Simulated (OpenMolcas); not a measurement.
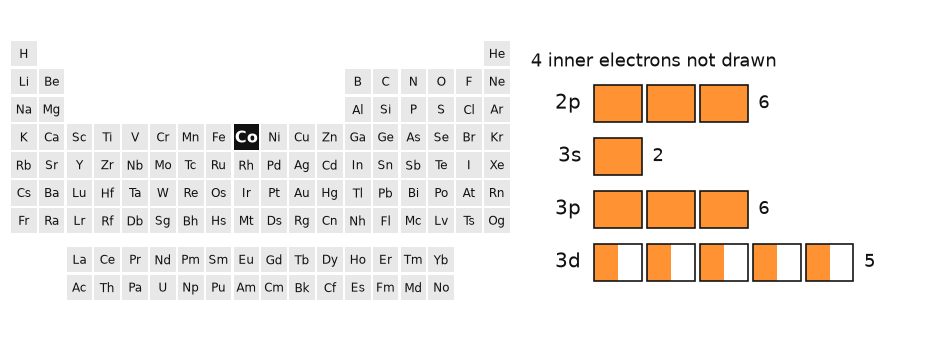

Left, the place of cobalt in the periodic table; right, the outer shells of the leading configuration of the lowest level: a box for each of the 2l + 1 orbitals, shaded by the share of the shell that is filled, with the electron count at the right.

# Multiconfigurational calculation for Co⁴⁺ (part 1 of 2)

- system: Co⁴⁺, among 6 point charges of −1.76 e at 1.86 Å, octahedron (Oh), whose field is part of the energies.
- method: state-averaged CASSCF, active space 5 electrons in the shell 3d, basis ANO-RCC-VDZP, DKH2 scalar Hamiltonian, spin-orbit coupling by RASSI with atomic mean-field integrals (OpenMolcas)

Key numbers:

| quantity | value |
| --- | --- |
| outcome | converged |
| energy of the lowest spin-free term | −1400.05444 hartree |
| energy of the lowest spin-orbit level | −1400.05467 hartree |
| largest spread among components of a term | 0.0 cm⁻¹ |
| hardware | 1 thread of Arm Neoverse V1, 24 GiB of memory available, shared host |
| wall time | 24 s |

Notes:

Without dynamic correlation the splittings between terms come out too large, often by 20 to 50 %. To bear in mind: point charges lack covalency, field too small at true ligand charges; small active space favours high spin, ground spin may be wrong.

The input:
```
&GATEWAY
Coord
1

Co 0.0 0.0 0.0
Basis=ANO-RCC-VDZP
Group=XYZ
NoMove
AngMom=0.0 0.0 0.0
AMFI
XField
3 Angstrom 0
1.860000 0.000000 0.000000 -1.760000
0.000000 1.860000 0.000000 -1.760000
0.000000 0.000000 1.860000 -1.760000
&SEWARD
&RASSCF
FileOrb=start.orb
Symmetry=1
Spin=6
nActEl=5 0 0
Inactive=3 6
Ras2=5 0
CIRoot=1 1 1
SDav=1
CIMx=300
Iter=120 100
PrWF=0.3
OrbListing=Nothing
MaxOrb=0
>>> COPY $Project.JobIph JOB001
&RASSCF
FileOrb=start.orb
Symmetry=1
Spin=4
nActEl=5 0 0
Inactive=3 6
Ras2=5 0
CIRoot=24 24 1
SDav=24
CIMx=300
Iter=120 100
PrWF=0.3
OrbListing=Nothing
MaxOrb=0
>>> COPY $Project.JobIph JOB002
&RASSCF
FileOrb=start.orb
Symmetry=1
Spin=2
nActEl=5 0 0
Inactive=3 6
Ras2=5 0
CIRoot=75 75 1
SDav=75
CIMx=300
Iter=120 100
PrWF=0.3
OrbListing=Nothing
MaxOrb=0
>>> COPY $Project.JobIph JOB003
&RASSI
NrOfJobIphs=3 1 24 75
1
1 2 3 4 5 6 7 8 9 10 11 12 13 14 15 16 17 18 19 20 21 22 23 24
1 2 3 4 5 6 7 8 9 10 11 12 13 14 15 16 17 18 19 20 21 22 23 24 25 26 27
28 29 30 31 32 33 34 35 36 37 38 39 40 41 42 43 44 45 46 47 48 49 50 51
52 53 54 55 56 57 58 59 60 61 62 63 64 65 66 67 68 69 70 71 72 73 74 75
IphNames
JOB001
JOB002
JOB003
EJob
SpinOrbit
DIPRint=1.0
SOCoupling=1000.0
Subsets=2
Property=9
'ANGMOM' 1 'ANGMOM' 2 'ANGMOM' 3 'MLTPL  1' 1 'MLTPL  1' 2 'MLTPL  1' 3
'AMFI' 1 'AMFI' 2 'AMFI' 3
SOProperty=3
'ANGMOM' 1 'ANGMOM' 2 'ANGMOM' 3
```

The file start.orb holds starting orbitals from an earlier step. A driver script formed the levels outside the program, from RASSI's spin-orbit matrix and the active-space energies, averaged over the components of each term or state.

Run as:
```bash
OMP_NUM_THREADS=1 MOLCAS_MEM=1689 MOLCAS_PROJECT=a pymolcas a.inp > a.log  # once for each step of the input, in one work folder
```

Log (extracts):
```
--- SEWARD ---
Basis set label: CO.ANO-RCC...5S4P2D1F.

      Electronic valence basis set:
      ------------------
      Associated Effective Charge  27.000000 au
      Associated Actual Charge     27.000000 au
      Nuclear Model: Point charge

      Shell  nPrim  nBasis  Cartesian Spherical Contaminant
         s      21       5        X
         p      15       4        X
         d      10       2                 X
         f       6       1                 X
                  Relativistic Douglas-Kroll-Hess integrals:
                    - DKH order of Hamiltonian: 2
                    - DKH order of Properties : 0
                  Atomic mean-field integrals
--- RASSCF ---
Wave function specifications:
      -----------------------------

      Number of closed shell electrons          18
      Number of electrons in active shells       5
      Max number of holes in RAS1 space          0
      Max nr of electrons in RAS3 space          0
      Number of inactive orbitals                9
      Number of active orbitals                  5
      Number of secondary orbitals              20
      Spin quantum number                      2.5
      State symmetry                             1
Orbital specifications:
      -----------------------

      Symmetry species                           1   2
                                                ag  au
      Frozen orbitals                            0   0
      Inactive orbitals                          3   6
      Active orbitals                            5   0
      RAS1 orbitals                              0   0
      RAS2 orbitals                              5   0
      RAS3 orbitals                              0   0
      Secondary orbitals                         7  13
      Deleted orbitals                           0   0
      Number of basis functions                 15  19
      Number of CSFs                             1
      Number of root(s) required                 1
      Iter CI   SX   CI       RASSCF       Energy    max ROT     max BLB   max BLB  Level Ln srch  Step   QN
          iter iter root      energy       change     param      element    value   shift minimum  type update
 Nr of preliminary CI iterations:   1
      Total energies have been shifted. Add                -1000.00 au
        1   1    5    1  -399.29367637    0.00E+00  -2.27E-01*   5  11 2 -7.19E-01*  0.00   0.00    SX    NO
        2   1    5    1  -400.02434703   -7.31E-01* -2.70E-02    6  12 2  3.23E-01*  0.22   0.00    SX    NO
        3   1    5    1  -400.05136325   -2.70E-02* -2.02E-02    6  12 2 -3.94E-02*  0.11   0.00    SX    NO
        4   1    5    1  -400.05384658   -2.48E-03*  7.59E-03    4  10 2  3.16E-02*  0.16   0.00    SX    NO
        5   1    4    1  -400.05432417   -4.78E-04*  2.44E-03    6  12 2 -1.22E-02*  0.14   0.70    QN   YES
        6   1    3    1  -400.05443583   -1.12E-04*  3.45E-05    3  12 2  8.86E-05   0.14   1.01    QN   YES
        7   1    3    1  -400.05443585   -1.77E-08* -3.51E-06    4  10 2  2.02E-05   0.14   1.12    QN   YES
        8   1    2    1  -400.05443585   -2.86E-10   6.00E-08    5  11 2  5.12E-07   0.14   1.01    QN   YES
      Convergence after  8 iterations
        9   1    2    1  -400.05443585   -1.36E-12   6.00E-08    3   9 1 -2.14E-08   0.14   1.01    QN   YES
      Natural orbitals and occupation numbers for root  1
      sym 1:   1.000000   1.000000   1.000000   1.000000   1.000000
::    RASSCF root number  1 Total energy:  -1400.05443585
--- RASSCF ---
Wave function specifications:
      -----------------------------

      Number of closed shell electrons          18
      Number of electrons in active shells       5
      Max number of holes in RAS1 space          0
      Max nr of electrons in RAS3 space          0
      Number of inactive orbitals                9
      Number of active orbitals                  5
      Number of secondary orbitals              20
      Spin quantum number                      1.5
      State symmetry                             1
Orbital specifications:
      -----------------------

      Symmetry species                           1   2
                                                ag  au
      Frozen orbitals                            0   0
      Inactive orbitals                          3   6
      Active orbitals                            5   0
      RAS1 orbitals                              0   0
      RAS2 orbitals                              5   0
      RAS3 orbitals                              0   0
      Secondary orbitals                         7  13
      Deleted orbitals                           0   0
      Number of basis functions                 15  19
      Number of CSFs                            24
      Number of root(s) required                24
      Iter CI   SX   CI       RASSCF       Energy    max ROT     max BLB   max BLB  Level Ln srch  Step   QN
          iter iter root      energy       change     param      element    value   shift minimum  type update
 Nr of preliminary CI iterations:   1
      Total energies have been shifted. Add                -1000.00 au
        1   1    3    0  -399.80907781    0.00E+00  -1.34E-02    4  11 1 -2.52E-02*  0.14   0.00    SX    NO
        2   1    4    0  -399.81028331   -1.21E-03* -3.52E-03    4  11 2 -1.94E-02*  0.11   0.00    SX    NO
        3   1    4    0  -399.81041636   -1.33E-04* -1.97E-03    4  11 2  6.07E-03*  0.12   0.00    SX    NO
        4   1    4    0  -399.81044194   -2.56E-05*  8.37E-04    4  11 2 -3.13E-03*  0.12   0.00    SX    NO
        5   1    4    0  -399.81044710   -5.16E-06*  2.67E-04    4  11 2  1.37E-03*  0.12   0.69    QN   YES
        6   1    3    0  -399.81044844   -1.34E-06*  1.35E-06    4  11 2 -3.12E-06   0.12   1.00    QN   YES
        7   1    2    0  -399.81044844   -2.71E-11   1.43E-07    4  11 2 -8.17E-07   0.12   1.13    QN   YES
      Convergence after  7 iterations
        8   1    2    0  -399.81044844   -4.55E-13   1.43E-07    3   9 1  8.71E-09   0.12   1.13    QN   YES
      Natural orbitals and occupation numbers for root  1
      sym 1:   1.044208   1.522295   0.947988   1.011009   0.474500
      Natural orbitals and occupation numbers for root  2
      sym 1:   1.043096   1.011513   0.473920   1.522758   0.948713
      Natural orbitals and occupation numbers for root  3
      sym 1:   1.514681   1.052347   0.940382   1.010982   0.481607
::    RASSCF root number  1 Total energy:  -1399.86541258
::    RASSCF root number  2 Total energy:  -1399.86541258
::    RASSCF root number  3 Total energy:  -1399.86541258
::    RASSCF root number  4 Total energy:  -1399.86258142
::    RASSCF root number  5 Total energy:  -1399.86258142
::    RASSCF root number  6 Total energy:  -1399.86258142
::    RASSCF root number  7 Total energy:  -1399.86175097
::    RASSCF root number  8 Total energy:  -1399.86175097
::    RASSCF root number  9 Total energy:  -1399.86144375
::    RASSCF root number 10 Total energy:  -1399.82822778
::    RASSCF root number 11 Total energy:  -1399.82822778
::    RASSCF root number 12 Total energy:  -1399.82822778
::    RASSCF root number 13 Total energy:  -1399.81645036
::    RASSCF root number 14 Total energy:  -1399.81645036
::    RASSCF root number 15 Total energy:  -1399.81645036
::    RASSCF root number 16 Total energy:  -1399.81470075
::    RASSCF root number 17 Total energy:  -1399.81470075
::    RASSCF root number 18 Total energy:  -1399.73295009
::    RASSCF root number 19 Total energy:  -1399.73295009
::    RASSCF root number 20 Total energy:  -1399.73295009
::    RASSCF root number 21 Total energy:  -1399.73000469
::    RASSCF root number 22 Total energy:  -1399.73000469
::    RASSCF root number 23 Total energy:  -1399.73000469
::    RASSCF root number 24 Total energy:  -1399.72953468
--- RASSCF ---
Wave function specifications:
      -----------------------------

      Number of closed shell electrons          18
      Number of electrons in active shells       5
      Max number of holes in RAS1 space          0
      Max nr of electrons in RAS3 space          0
      Number of inactive orbitals                9
      Number of active orbitals                  5
      Number of secondary orbitals              20
      Spin quantum number                      0.5
      State symmetry                             1
Orbital specifications:
      -----------------------

      Symmetry species                           1   2
                                                ag  au
      Frozen orbitals                            0   0
      Inactive orbitals                          3   6
      Active orbitals                            5   0
      RAS1 orbitals                              0   0
      RAS2 orbitals                              5   0
      RAS3 orbitals                              0   0
      Secondary orbitals                         7  13
      Deleted orbitals                           0   0
      Number of basis functions                 15  19
      Number of CSFs                            75
      Number of root(s) required                75
      Iter CI   SX   CI       RASSCF       Energy    max ROT     max BLB   max BLB  Level Ln srch  Step   QN
          iter iter root      energy       change     param      element    value   shift minimum  type update
 Nr of preliminary CI iterations:   1
      Total energies have been shifted. Add                -1000.00 au
        1   1    3    0  -399.66488465    0.00E+00  -8.05E-03    5  12 1 -1.51E-02*  0.12   0.00    SX    NO
        2   1    4    0  -399.66532405   -4.39E-04*  2.20E-03    6  10 2 -1.19E-02*  0.10   0.00    SX    NO
        3   1    4    0  -399.66537474   -5.07E-05* -1.23E-03    6  10 2  3.84E-03*  0.11   0.00    SX    NO
        4   1    4    0  -399.66538477   -1.00E-05*  5.35E-04    6  10 2 -2.00E-03*  0.11   0.00    SX    NO
        5   1    4    0  -399.66538687   -2.10E-06*  1.72E-04    6  10 2  8.89E-04*  0.11   0.68    QN   YES
        6   1    2    0  -399.66538744   -5.66E-07*  6.92E-07    6  10 2 -2.28E-06   0.11   1.00    QN   YES
        7   1    2    0  -399.66538744   -8.41E-12  -9.04E-08    6  10 2 -4.25E-07   0.11   1.18    QN   YES
      Convergence after  7 iterations
        8   1    2    0  -399.66538744   -2.27E-13  -9.04E-08    6  10 2 -5.45E-09   0.11   1.18    QN   YES
      Natural orbitals and occupation numbers for root  1
      sym 1:   1.383125   1.011456   0.606948   1.374638   0.623834
      Natural orbitals and occupation numbers for root  2
      sym 1:   1.376938   1.359688   0.603701   1.025628   0.634045
      Natural orbitals and occupation numbers for root  3
      sym 1:   1.039148   1.351878   0.648758   1.363071   0.597146
::    RASSCF root number  1 Total energy:  -1399.78423866
::    RASSCF root number  2 Total energy:  -1399.78423866
::    RASSCF root number  3 Total energy:  -1399.78423866
::    RASSCF root number  4 Total energy:  -1399.78288558
::    RASSCF root number  5 Total energy:  -1399.78196121
::    RASSCF root number  6 Total energy:  -1399.78196121
::    RASSCF root number  7 Total energy:  -1399.78196121
::    RASSCF root number  8 Total energy:  -1399.78159011
::    RASSCF root number  9 Total energy:  -1399.78159011
::    RASSCF root number 10 Total energy:  -1399.78159011
::    RASSCF root number 11 Total energy:  -1399.78093738
::    RASSCF root number 12 Total energy:  -1399.78093738
::    RASSCF root number 13 Total energy:  -1399.77966995
::    RASSCF root number 14 Total energy:  -1399.75140740
::    RASSCF root number 15 Total energy:  -1399.75140740
::    RASSCF root number 16 Total energy:  -1399.75140740
::    RASSCF root number 17 Total energy:  -1399.74512245
::    RASSCF root number 18 Total energy:  -1399.74512245
::    RASSCF root number 19 Total energy:  -1399.73754937
::    RASSCF root number 20 Total energy:  -1399.73754937
::    RASSCF root number 21 Total energy:  -1399.73754937
::    RASSCF root number 22 Total energy:  -1399.73536421
::    RASSCF root number 23 Total energy:  -1399.73202072
::    RASSCF root number 24 Total energy:  -1399.73202072
::    RASSCF root number 25 Total energy:  -1399.73202072
::    RASSCF root number 26 Total energy:  -1399.71877370
::    RASSCF root number 27 Total energy:  -1399.71877370
::    RASSCF root number 28 Total energy:  -1399.71877370
::    RASSCF root number 29 Total energy:  -1399.71720252
::    RASSCF root number 30 Total energy:  -1399.71720252
```

(Continued in part 2.)
